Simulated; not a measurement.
# How GaP expands on heating

GaP in the cubic space group F4̄3m, a = 5.555 Å. Computed with RPBE phonons from the program in the quasi-harmonic approximation.

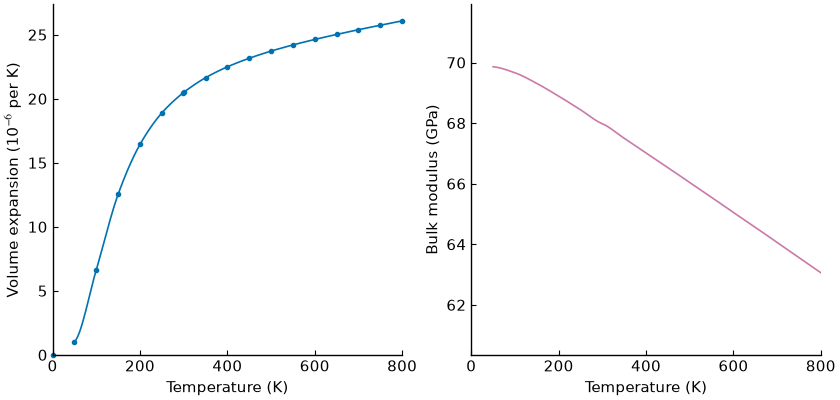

At 300 K the volume grows by 20.5 × 10⁻⁶ per kelvin, which is 6.8 × 10⁻⁶ for a length. The bulk modulus falls from 70 GPa near 0 K to 63 GPa at 800 K. The quasi-harmonic approximation behind this lets the phonons depend on the volume and on nothing else, which fails near melting.

Cost of the run (DFPT phonons and thermal expansion, RPBE, GaP, 2 atoms, k-mesh 8×8×8, cutoff 487.2 eV, q-mesh 4×4×4): 7.8 min of wall time on 4 threads of Arm Neoverse V2, shared host.
